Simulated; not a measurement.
# Heat capacity of Rh from its phonons

Rhodium (Rh), cubic, space group Fm3̄m (No. 225), a = 3.779 Å. The phonons behind the curve were computed with PBEsol by density-functional perturbation theory on 4 × 4 × 4 wavevectors (a plane-wave cutoff of 420 eV and 24 × 24 × 24 k-points), at the computed lattice constants.

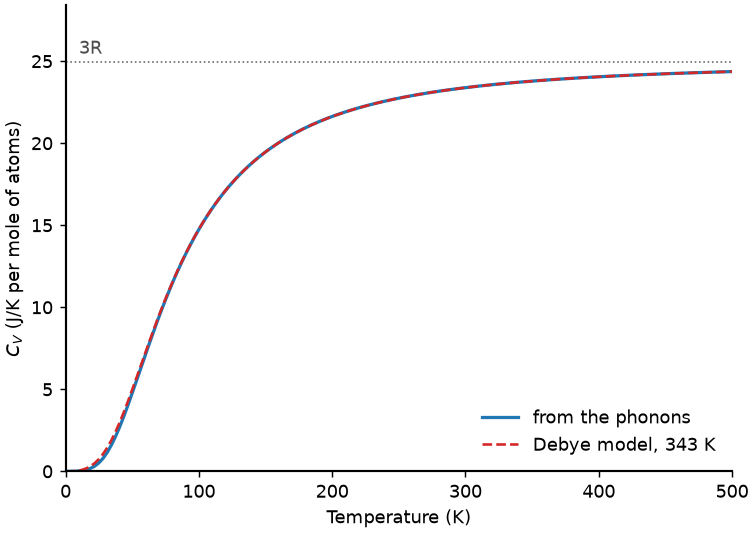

At 300 K the heat capacity is 23.4 J/K per mole of atoms, 94 % of the classical 3R = 24.9. Half of 3R is reached at 86 K and 90 % at 234 K. The highest phonon frequency is 251 cm⁻¹, which corresponds to 361 K: far below that temperature the stiffest modes are hardly excited. The dashed line is a Debye model with 343 K, taken from the second moment of the spectrum. It departs most near 34 K, where it is 0.3 J/K higher than the sum over the computed modes. All of this is harmonic, at constant volume.

Run time: 4.5 min on 4 threads of Arm Neoverse V2, shared host (DFPT phonons, PBEsol, Rh, 1 atom, k-mesh 24×24×24, cutoff 420 eV, q-mesh 4×4×4).
